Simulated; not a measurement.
Run report: Si14H4Cl, geometry relaxation (part 1 of 3)

- system: Si14H4Cl (slab, 19 atoms in the cell)
- method: DFT PBE, scalar-relativistic, plane waves, PAW, spin-polarised

The structure derives from an entry of the Crystallography Open Database. The input holds or restrains some coordinates. Forces given for the steps count only the free coordinates.

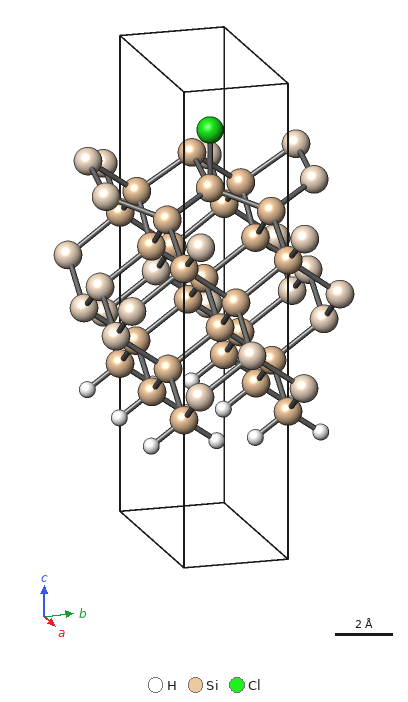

Fig. 1: The structure as given in the input (ball-and-stick view of the cell of the calculation, with the vacuum cut short, seen slightly off an axis; neighbours outside the cell are drawn fainter). An atom can appear more than once, as a periodic image.

Input file
```yaml
crystal:
  lattice:
    - [7.7352908998, 0.0, 0.0]
    - [0.0, 3.8676454499, 0.0]
    - [0.0, 0.0, 28.1648409745]
  atoms:
    - { symbol: H, position: [0.5, 0.6854455726, 0.3017947095] }
    - { symbol: H, position: [0.5, 0.3145544274, 0.3017947095] }
    - { symbol: H, position: [0.0, 0.3145544274, 0.3017947095] }
    - { symbol: H, position: [0.0, 0.6854455726, 0.3017947095] }
    - { symbol: Si, position: [0.5, 0.0, 0.3323408078] }
    - { symbol: Si, position: [0.0, 0.0, 0.3323408078] }
    - { symbol: Si, position: [0.75, 0.0, 0.3808913805] }
    - { symbol: Si, position: [0.25, 0.0, 0.3808913805] }
    - { symbol: Si, position: [0.75, 0.5, 0.4294419534] }
    - { symbol: Si, position: [0.25, 0.5, 0.4294419534] }
    - { symbol: Si, position: [-0.0004351449, 0.5, 0.4804246151] }
    - { symbol: Si, position: [0.5002414464, 0.5, 0.4755677087] }
    - { symbol: Si, position: [0.002902462, 0.0, 0.5307738639] }
    - { symbol: Si, position: [0.4910947239, 0.0, 0.5225073411] }
    - { symbol: Si, position: [0.2624717157, 0.0, 0.5777536624] }
    - { symbol: Si, position: [0.7380445718, 0.0, 0.575489656] }
    - { symbol: Si, position: [0.3117514028, 0.5, 0.6266210704] }
    - { symbol: Si, position: [0.5952550847, 0.5, 0.600956388] }
    - { symbol: Cl, position: [0.5952550847, 0.5, 0.6770385395], spin: 1.0 }
basis:
  ecutwfc: 420
kpoints:
  mp_grid: { grid: [4, 7, 1] }
hamiltonian:
  xc: pbe
scf:
  occupations: { method: gaussian, width: 0.05 }
output:
  forces: true
  eigenvalues: true
  populations: true
  write_density: true
  write_potential: true
  elf: true
  volumetric_format: npy
magnetization:
  spin_polarized: true
relax:
  adjacent_minimum: "off"
  f_tol: 0.03
  max_steps: 70
  constraints: [{ sites: [0, 1, 2, 3, 4, 5, 6, 7, 8, 9] }]
efield:
  axis: 3
  dipole_correction: true
```

Run on 2 threads of Intel Xeon (Sapphire Rapids), 64 GiB of memory available, shared host.

Command:
```bash
dft run input.yaml --threads 2 --pin off --max-ram 5120MiB --backend cpu --events-out ev --progress --plain --runs-dir out
```

The program's output
```
Engine: dft, x86_64-unknown-linux-gnu
Pseudopotentials: kind: paw
Pseudopotential: H, paw, valence charge 1, recommended cutoff 420 eV (normal), H.paw
Pseudopotential: Si, paw, valence charge 4, recommended cutoff 420 eV (normal), Si.paw
Pseudopotential: Cl, paw, valence charge 7, recommended cutoff 420 eV (normal), Cl.paw
Functional definition: PBE
  parameter kappa = 0.804
  parameter beta = 0.06672455060314922
  exchange = pbe_x(kappa = kappa, mu = beta*pi^2/3)
  correlation = pbe_c(beta = beta)
Crystal: 19 atoms, lattice volume = 842.618 Å³
Basis set: ecut = 420 eV, 16503 PW (Γ), exchange–correlation on 108×54×384 points (8 copies of the dense FFT grid, shifted against one another)
Bands: 53, of which v1, the nominal top of the filled ones, is band 34 counted from 1 (33 counted from 0)
Symmetry: 2 space group operations
k-points: 12 of 28 (time reversal used)
Non-local potential: H, projectors of the file, l = 0: 2, l = 1: 1
Non-local potential: Si, projectors of the file, l = 0: 2, l = 1: 2, l = 2: 2
Non-local potential: Cl, projectors of the file, l = 0: 2, l = 1: 2, l = 2: 2
PAW form: soft (Blöchl's): semilocal exchange-correlation on the pseudo side does not see the compensation charge
PAW one-centre angular grid: H, 110 points (default); XC on 64 Gauss nodes
PAW one-centre angular grid: Si, 110 points (default); XC on 64 Gauss nodes
PAW one-centre angular grid: Cl, 110 points (default); XC on 64 Gauss nodes
Initial density: superposition of atomic densities (neutral atoms: chi_scale 0, normalization atom)
Starting moments: Σ|m| = 1 μB on 1 of 19 sites
Initial wavefunctions: pseudopotential atomic-orbital guess
Functional: x = pbe(κ = 0.804, μ = 0.2195149727645171), c = pbe(β = 0.06672455060314922)
SCF iter   1: F=—  HF=-10044.465404 eV  |F-HF|=—  |Δ(HF+E_count)|=         —  Δρ=1.77e-2 (↑1.73e-2 ↓1.77e-2)  dr2=1.00e1  dr2_m=1.98e-1  M=0.237 μB ∫|m|=0.319 μB  β_m=0.30  ethr=3.10e-3  p=-0.000 e·Å  D=-6.64e-8 V/Å  ΔV_dip=0.00 eV  dr2_dipole=2.02e-1  V_vac-E_F(+/−)=6.17/6.17 eV  ⟨swp⟩=9.2  Hψ=7703  notcnv=0  defer=38
efield: sawtooth ramp at fractional position 0.9394 (placed from the atoms, in the widest stretch of the axis that holds none; the zero of the levels goes with the place), width 0.1000; the density the first Hamiltonian is built on has a dipole p = -0.000 e·Å; the dipole correction subtracts the counter field D = -6.64e-8 V/Å, which shifts the + side's vacuum level by +0.00 eV against the − side's; the planar-averaged density in the ramp window peaks in size at 8.2e-7 e/Å³
preconditioner: auto → LDOS  [metal: Δε(μ)=0.035 eV  Ē_g=8.350 eV  σ=0.050 eV  W_gap=0.37  n_scr=74 (ndim 8)  ℏωp=10.3 eV  f_vac=0.533  D(μ)=3.13/eV (n_scr^D=8)]
spin=Collinear: LDOS preconditioning applied to the charge; magnetization (m = ρ↑ − ρ↓) channel mixes plain (no charge-response kernel on spin).
SCF iter   2: F=—  HF=-10042.906227 eV  |F-HF|=—  |Δ(HF+E_count)|=    1.56e0  Δρ=1.16e-2 (↑1.13e-2 ↓1.16e-2)  dr2=4.08e0  dr2_m=1.11e-1  M=0.183 μB ∫|m|=0.259 μB  β_m=0.30  ethr=3.10e-3  p=-0.020 e·Å  D=-4.31e-3 V/Å  ΔV_dip=0.12 eV  dr2_dipole=6.21e-2  V_vac-E_F(+/−)=5.76/5.64 eV  ⟨swp⟩=2.8  Hψ=2177  notcnv=0  defer=284  κ⁻¹=1.0e0(r=1)
preconditioner: auto → Resta (q_TF=auto, 1.789 Å⁻¹)  ε∞=2.6  [insulator: Δε(μ)=0.077 eV  Ē_g=8.263 eV  σ=0.050 eV  W_gap=0.64  n_scr=74 (ndim 8)  ℏωp=10.3 eV  f_vac=0.538  D(μ)=2.94/eV (n_scr^D=6)  ε∞_Penn≈2.6  vacuum switching on, ρ_ref=5.0e-3 e/Å³]
spin=Collinear: Resta preconditioning applied to the charge; magnetization (m = ρ↑ − ρ↓) channel mixes plain (no charge-response kernel on spin).
SCF iter   3: F=—  HF=-10041.972786 eV  |F-HF|=—  |Δ(HF+E_count)|=   9.33e-1  Δρ=3.77e-3 (↑3.58e-3 ↓3.77e-3)  dr2=2.38e-1  dr2_m=6.19e-2  M=0.151 μB ∫|m|=0.218 μB  β_m=0.30  ethr=3.10e-3  p=-0.059 e·Å  D=-1.27e-2 V/Å  ΔV_dip=0.36 eV  dr2_dipole=1.34e-2  V_vac-E_F(+/−)=5.08/4.72 eV  ⟨swp⟩=3.0  Hψ=1948  notcnv=0  defer=284  κ⁻¹=2.5e-2(r=2)
SCF iter   4: F=—  HF=-10041.974188 eV  |F-HF|=—  |Δ(HF+E_count)|=   1.40e-3  Δρ=2.54e-3 (↑2.54e-3 ↓2.49e-3)  dr2=8.50e-2  dr2_m=3.35e-2  M=0.149 μB ∫|m|=0.203 μB  β_m=0.30  ethr=3.55e-4  p=-0.118 e·Å  D=-2.53e-2 V/Å  ΔV_dip=0.71 eV  dr2_dipole=6.73e-3  V_vac-E_F(+/−)=5.10/4.39 eV  ⟨swp⟩=2.6  Hψ=1685  notcnv=0  defer=292  κ⁻¹=2.2e-2(r=3)
SCF iter   5: F=—  HF=-10041.984489 eV  |F-HF|=—  |Δ(HF+E_count)|=   1.03e-2  Δρ=1.68e-3 (↑1.68e-3 ↓1.68e-3)  dr2=1.55e-2  dr2_m=1.84e-2  M=0.144 μB ∫|m|=0.190 μB  β_m=0.30  ethr=1.27e-4  p=-0.108 e·Å  D=-2.32e-2 V/Å  ΔV_dip=0.65 eV  dr2_dipole=1.80e-4  V_vac-E_F(+/−)=5.03/4.37 eV  ⟨swp⟩=2.8  Hψ=1436  notcnv=0  defer=292  κ⁻¹=3.2e-3(r=4)
SCF iter   6: F=—  HF=-10041.994215 eV  |F-HF|=—  |Δ(HF+E_count)|=   9.73e-3  Δρ=1.19e-3 (↑1.19e-3 ↓1.18e-3)  dr2=3.68e-3  dr2_m=1.01e-2  M=0.141 μB ∫|m|=0.181 μB  β_m=0.30  ethr=2.32e-5  p=-0.113 e·Å  D=-2.43e-2 V/Å  ΔV_dip=0.69 eV  dr2_dipole=6.48e-5  V_vac-E_F(+/−)=5.00/4.32 eV  ⟨swp⟩=2.0  Hψ=1984  notcnv=0  defer=292  κ⁻¹=3.6e-4(r=5)
SCF iter   7: F=—  HF=-10041.999427 eV  |F-HF|=—  |Δ(HF+E_count)|=   5.21e-3  Δρ=8.62e-4 (↑8.45e-4 ↓8.62e-4)  dr2=4.69e-4  dr2_m=5.54e-3  M=0.140 μB ∫|m|=0.175 μB  β_m=0.68  ethr=5.49e-6  p=-0.107 e·Å  D=-2.30e-2 V/Å  ΔV_dip=0.65 eV  dr2_dipole=1.15e-5  V_vac-E_F(+/−)=4.98/4.33 eV  ⟨swp⟩=2.5  Hψ=1731  notcnv=0  defer=292
Mixer restart at iter 7: flushing history
spin-set hold released at iteration 7 (site moments contracting): the magnetisation degrees of freedom join the quasi-Newton model from the next iteration; the mixer history was flushed
SCF iter   8: F=—  HF=-10042.003601 eV  |F-HF|=—  |Δ(HF+E_count)|=   4.17e-3  Δρ=3.76e-4 (↑3.62e-4 ↓3.76e-4)  dr2=2.51e-4  dr2_m=1.01e-3  M=0.137 μB ∫|m|=0.163 μB  β_m=1.20  ethr=7.01e-7  p=-0.106 e·Å  D=-2.27e-2 V/Å  ΔV_dip=0.64 eV  dr2_dipole=3.53e-6  V_vac-E_F(+/−)=4.98/4.34 eV  ⟨swp⟩=2.0  Hψ=1786  notcnv=0  defer=292  κ⁻¹=1.0e0(r=1)
density mixer auto → broyden: gapped, with many states about μ (density of states about μ 0.28 of a free-electron gas's, 74 screened modes)
SCF iter   9: F=—  HF=-10042.004574 eV  |F-HF|=—  |Δ(HF+E_count)|=   9.73e-4  Δρ=4.64e-5 (↑4.61e-5 ↓4.64e-5)  dr2=7.92e-5  dr2_m=1.57e-6  M=0.136 μB ∫|m|=0.155 μB  β_m=1.20  ethr=3.74e-7  p=-0.104 e·Å  D=-2.24e-2 V/Å  ΔV_dip=0.63 eV  dr2_dipole=1.79e-6  V_vac-E_F(+/−)=4.97/4.34 eV  ⟨swp⟩=2.6  Hψ=1857  notcnv=0  defer=292  κ⁻¹=9.1e-3(r=2)
SCF iter  10: F=—  HF=-10042.004573 eV  |F-HF|=—  |Δ(HF+E_count)|=   1.28e-6  Δρ=2.71e-5 (↑2.71e-5 ↓2.70e-5)  dr2=2.90e-5  dr2_m=5.79e-7  M=0.136 μB ∫|m|=0.156 μB  β_m=1.20  ethr=1.18e-7  p=-0.103 e·Å  D=-2.22e-2 V/Å  ΔV_dip=0.63 eV  dr2_dipole=9.34e-9  V_vac-E_F(+/−)=4.97/4.34 eV  ⟨swp⟩=2.4  Hψ=1582  notcnv=0  defer=292  κ⁻¹=4.3e-3(r=3)
SCF iter  11: F=—  HF=-10042.004584 eV  |F-HF|=—  |Δ(HF+E_count)|=   1.08e-5  Δρ=9.90e-6 (↑8.34e-6 ↓9.90e-6)  dr2=4.62e-6  dr2_m=1.29e-7  M=0.137 μB ∫|m|=0.157 μB  β_m=1.20  ethr=3.36e-8  p=-0.103 e·Å  D=-2.21e-2 V/Å  ΔV_dip=0.62 eV  dr2_dipole=9.75e-7  V_vac-E_F(+/−)=4.96/4.34 eV  ⟨swp⟩=27.0  Hψ=14549  notcnv=0  κ⁻¹=3.7e-3(r=4)
SCF iter  12: F=—  HF=-10042.004589 eV  |F-HF|=—  |Δ(HF+E_count)|=   5.23e-6  Δρ=4.58e-6 (↑3.89e-6 ↓4.58e-6)  dr2=5.97e-7  dr2_m=4.56e-8  M=0.137 μB ∫|m|=0.157 μB  β_m=1.20  ethr=6.90e-9  p=-0.102 e·Å  D=-2.20e-2 V/Å  ΔV_dip=0.62 eV  dr2_dipole=7.32e-9  V_vac-E_F(+/−)=4.96/4.34 eV  ⟨swp⟩=13.8  Hψ=9820  notcnv=0  κ⁻¹=1.7e-4(r=5)
SCF iter  13: F=-10042.004588 eV  HF=-10042.004589 eV  |F-HF|=5.16e-7  |Δ(HF+E_count)|=   6.05e-7  Δρ=2.15e-6 (↑2.15e-6 ↓1.87e-6)  dr2=1.27e-7  dr2_m=4.11e-9  M=0.136 μB ∫|m|=0.156 μB  ethr=8.91e-10  p=-0.102 e·Å  D=-2.20e-2 V/Å  ΔV_dip=0.62 eV  dr2_dipole=1.73e-11  V_vac-E_F(+/−)=4.96/4.34 eV  ⟨swp⟩=12.9  Hψ=9130  notcnv=0
SCF 1 converged in 13 iterations: F = -10042.004588 eV  dr2 = 1.27e-7
  greatest PAW one-centre occupation: 0.913 electrons in one spin orbital (limit 2), on the Cl atom at site 18 (counted from 0), in its partial waves of l = 0
relax step   1: F+E_penalty+E_count = -10042.00458800 eV  Δ(F+E_penalty+E_count) = +0.000e0 eV  max|allowed force component| = 1.354e0 eV/Å  Δτ_max = 0.0000 Å  (13 SCF iters, dr2 threshold 2.25e-5 eV, accepted)
Initial density: handed on by an earlier stage of this run
Starting moments: Σ|m| = 1 μB on 1 of 19 sites; this step starts from the density that it was given
Initial wavefunctions: those handed on with the density
iter 1 solved again at ethr=2.72e-4 eV; its pass at ethr=3.10e-3 eV (dr2=1.82e-1 eV) is discarded
SCF iter   1: F=—  HF=-10042.506010 eV  |F-HF|=—  |Δ(HF+E_count)|=         —  Δρ=2.67e-3 (↑2.35e-3 ↓2.67e-3)  dr2=1.91e-1  dr2_m=1.70e-2  M=0.140 μB ∫|m|=0.207 μB  β_m=1.20  ethr=2.72e-4  p=-0.102 e·Å  D=-2.20e-2 V/Å  ΔV_dip=0.62 eV  dr2_dipole=1.53e-2  V_vac-E_F(+/−)=5.13/4.51 eV  ⟨swp⟩=1.9  Hψ=4829  notcnv=0  defer=297
efield: sawtooth ramp at fractional position 0.9394 (handed on by an earlier solve), width 0.1000; the density the first Hamiltonian is built on has a dipole p = -0.102 e·Å; the dipole correction subtracts the counter field D = -2.20e-2 V/Å, which shifts the + side's vacuum level by +0.62 eV against the − side's; the planar-averaged density in the ramp window peaks in size at 1.5e-6 e/Å³
preconditioner: auto → LDOS  [metal: Δε(μ)=0.055 eV  Ē_g=8.132 eV  σ=0.050 eV  W_gap=0.47  n_scr=74 (ndim 8)  ℏωp=10.3 eV  f_vac=0.551  D(μ)=2.52/eV (n_scr^D=6)]
spin=Collinear: LDOS preconditioning applied to the charge; magnetization (m = ρ↑ − ρ↓) channel mixes plain (no charge-response kernel on spin).
SCF iter   2: F=—  HF=-10042.509615 eV  |F-HF|=—  |Δ(HF+E_count)|=   3.60e-3  Δρ=1.43e-3 (↑1.33e-3 ↓1.43e-3)  dr2=8.18e-2  dr2_m=1.71e-4  M=0.141 μB ∫|m|=0.163 μB  β_m=0.38  ethr=2.72e-4  p=-0.119 e·Å  D=-2.56e-2 V/Å  ΔV_dip=0.72 eV  dr2_dipole=7.69e-3  V_vac-E_F(+/−)=5.21/4.49 eV  ⟨swp⟩=1.8  Hψ=1406  notcnv=0  defer=297
density mixer auto → msr1: a metal under ldos (density of states about μ 0.28 of a free-electron gas's, 74 screened modes)
SCF iter   3: F=—  HF=-10042.495835 eV  |F-HF|=—  |Δ(HF+E_count)|=   1.38e-2  Δρ=9.92e-4 (↑9.35e-4 ↓9.92e-4)  dr2=2.07e-2  dr2_m=3.63e-3  M=0.142 μB ∫|m|=0.173 μB  β_m=0.65  ethr=1.22e-4  p=-0.138 e·Å  D=-2.96e-2 V/Å  ΔV_dip=0.83 eV  dr2_dipole=8.30e-4  V_vac-E_F(+/−)=5.28/4.45 eV  ⟨swp⟩=1.6  Hψ=1252  notcnv=0  defer=302
SCF iter   4: F=—  HF=-10042.498017 eV  |F-HF|=—  |Δ(HF+E_count)|=   2.18e-3  Δρ=3.38e-4 (↑3.06e-4 ↓3.38e-4)  dr2=9.91e-3  dr2_m=3.01e-4  M=0.142 μB ∫|m|=0.164 μB  β_m=0.57  ethr=3.08e-5  p=-0.147 e·Å  D=-3.15e-2 V/Å  ΔV_dip=0.89 eV  dr2_dipole=6.66e-4  V_vac-E_F(+/−)=5.34/4.45 eV  ⟨swp⟩=2.1  Hψ=2003  notcnv=0  defer=302
SCF iter   5: F=—  HF=-10042.496856 eV  |F-HF|=—  |Δ(HF+E_count)|=   1.16e-3  Δρ=1.56e-4 (↑1.56e-4 ↓1.46e-4)  dr2=2.10e-3  dr2_m=1.24e-5  M=0.142 μB ∫|m|=0.162 μB  β_m=0.58  ethr=1.48e-5  p=-0.154 e·Å  D=-3.30e-2 V/Å  ΔV_dip=0.93 eV  dr2_dipole=1.16e-4  V_vac-E_F(+/−)=5.35/4.42 eV  ⟨swp⟩=2.0  Hψ=1475  notcnv=0  defer=302
SCF iter   6: F=—  HF=-10042.496670 eV  |F-HF|=—  |Δ(HF+E_count)|=   1.86e-4  Δρ=1.04e-4 (↑1.04e-4 ↓1.03e-4)  dr2=9.35e-4  dr2_m=9.43e-6  M=0.142 μB ∫|m|=0.162 μB  β_m=0.58  ethr=3.13e-6  p=-0.152 e·Å  D=-3.27e-2 V/Å  ΔV_dip=0.92 eV  dr2_dipole=6.27e-8  V_vac-E_F(+/−)=5.36/4.44 eV  ⟨swp⟩=2.3  Hψ=1535  notcnv=0  defer=302
SCF iter   7: F=—  HF=-10042.496537 eV  |F-HF|=—  |Δ(HF+E_count)|=   1.33e-4  Δρ=3.49e-5 (↑3.26e-5 ↓3.49e-5)  dr2=1.75e-4  dr2_m=4.59e-7  M=0.142 μB ∫|m|=0.162 μB  β_m=0.53  ethr=1.40e-6  p=-0.156 e·Å  D=-3.35e-2 V/Å  ΔV_dip=0.94 eV  dr2_dipole=5.39e-5  V_vac-E_F(+/−)=5.37/4.43 eV  ⟨swp⟩=2.2  Hψ=1527  notcnv=0  defer=302
iter 8 did not close the SCF: its close was put off for a magnetic moment that had not settled (scf_convergence_deferred on its scf_iter line)
SCF iter   8: F=-10042.496459 eV  HF=-10042.496525 eV  |F-HF|=6.55e-5  |Δ(HF+E_count)|=   1.24e-5  Δρ=2.32e-5 (↑2.29e-5 ↓2.32e-5)  dr2=8.03e-5  dr2_m=5.49e-7  M=0.142 μB ∫|m|=0.162 μB  β_m=0.47  ethr=1.49e-7  p=-0.154 e·Å  D=-3.31e-2 V/Å  ΔV_dip=0.93 eV  dr2_dipole=4.79e-7  V_vac-E_F(+/−)=5.37/4.44 eV  ⟨swp⟩=24.5  Hψ=14412  notcnv=0
iter 9 did not close the SCF: its close was put off for a magnetic moment that had not settled (scf_convergence_deferred on its scf_iter line)
SCF iter   9: F=-10042.496507 eV  HF=-10042.496518 eV  |F-HF|=1.17e-5  |Δ(HF+E_count)|=   6.48e-6  Δρ=1.36e-5 (↑1.32e-5 ↓1.36e-5)  dr2=1.40e-5  dr2_m=2.33e-7  M=0.142 μB ∫|m|=0.162 μB  β_m=0.53  ethr=1.20e-7  p=-0.155 e·Å  D=-3.33e-2 V/Å  ΔV_dip=0.94 eV  dr2_dipole=3.71e-6  V_vac-E_F(+/−)=5.37/4.44 eV  ⟨swp⟩=15.2  Hψ=11254  notcnv=0
SCF iter  10: F=-10042.496518 eV  HF=-10042.496519 eV  |F-HF|=1.40e-6  |Δ(HF+E_count)|=   8.48e-7  Δρ=5.26e-6 (↑4.69e-6 ↓5.26e-6)  dr2=2.25e-6  dr2_m=2.25e-8  M=0.142 μB ∫|m|=0.162 μB  ethr=2.10e-8  p=-0.155 e·Å  D=-3.32e-2 V/Å  ΔV_dip=0.93 eV  dr2_dipole=1.17e-7  V_vac-E_F(+/−)=5.37/4.44 eV  ⟨swp⟩=14.0  Hψ=10227  notcnv=0
SCF 2 converged in 10 iterations: F = -10042.496518 eV  dr2 = 2.25e-6
  greatest PAW one-centre occupation: 0.912 electrons in one spin orbital (limit 2), on the Cl atom at site 18 (counted from 0), in its partial waves of l = 0
relax step   2: F+E_penalty+E_count = -10042.49651784 eV  Δ(F+E_penalty+E_count) = -4.919e-1 eV  max|allowed force component| = 1.152e0 eV/Å  Δτ_max = 0.1945 Å  (10 SCF iters, dr2 threshold 1.00e-4 eV, accepted)
[... from here on the SCF iterations and repeated set-up lines of each step are left out, up to the last step ...]
SCF 3 converged in 8 iterations: F = -10042.912945 eV  dr2 = 1.81e-5
relax step   3: F+E_penalty+E_count = -10042.91294495 eV  Δ(F+E_penalty+E_count) = -4.164e-1 eV  max|allowed force component| = 8.896e-1 eV/Å  Δτ_max = 0.1938 Å  (8 SCF iters, dr2 threshold 8.30e-5 eV, accepted)
SCF 4 converged in 9 iterations: F = -10043.110455 eV  dr2 = 3.75e-7
relax step   4: F+E_penalty+E_count = -10043.11045450 eV  Δ(F+E_penalty+E_count) = -1.975e-1 eV  max|allowed force component| = 4.671e-1 eV/Å  Δτ_max = 0.1950 Å  (9 SCF iters, dr2 threshold 1.00e-4 eV, accepted)
SCF 5 converged in 6 iterations: F = -10043.190647 eV  dr2 = 8.78e-6
relax step   5: F+E_penalty+E_count = -10043.19064668 eV  Δ(F+E_penalty+E_count) = -8.019e-2 eV  max|allowed force component| = 3.399e-1 eV/Å  Δτ_max = 0.2000 Å  (6 SCF iters, dr2 threshold 6.01e-5 eV, accepted)
SCF 6 converged in 7 iterations: F = -10043.245787 eV  dr2 = 1.88e-6
relax step   6: F+E_penalty+E_count = -10043.24578687 eV  Δ(F+E_penalty+E_count) = -5.514e-2 eV  max|allowed force component| = 2.282e-1 eV/Å  Δτ_max = 0.2000 Å  (7 SCF iters, dr2 threshold 3.18e-5 eV, accepted)
SCF 7 converged in 7 iterations: F = -10043.276120 eV  dr2 = 4.11e-6
relax step   7: F+E_penalty+E_count = -10043.27612032 eV  Δ(F+E_penalty+E_count) = -3.033e-2 eV  max|allowed force component| = 2.053e-1 eV/Å  Δτ_max = 0.1946 Å  (7 SCF iters, dr2 threshold 2.35e-5 eV, accepted)
SCF 8 converged in 8 iterations: F = -10043.288652 eV  dr2 = 7.78e-7
```

The PBE relaxation behind this (19 atoms in its input) took 9.7 min of wall time on 2 threads of Intel Xeon Platinum 8488C (Sapphire Rapids). The machine was shared, so the time is rough. The program was a development build.
